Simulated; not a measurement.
# Which axis? Three views of LaFeAsO

LaFeAsO, tetragonal, space group P4/nmm (No. 129), a = 4.043 Å and c = 8.668 Å. Cell and atoms were relaxed with PBE.

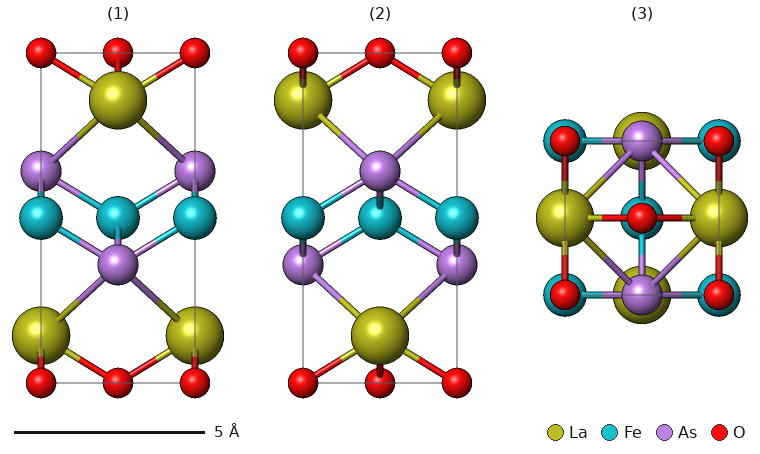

**Which panel looks down c?** Panel (3). Down c the outline of a tetragonal cell is a square, 4.04 Å on a side. The other two show rectangles of 4.04 by 8.67 Å.

Atoms that lie behind one another merge in such a view: the 23 balls drawn show at 15 places down a, 15 places down b and 9 places down c.

Measured cost: 92 s on 8 threads of Arm Neoverse V2, shared host (cell relaxation, PBE, spin-polarised, LaFeAsO, 8 atoms, k-mesh 6×6×4, cutoff 420 eV).
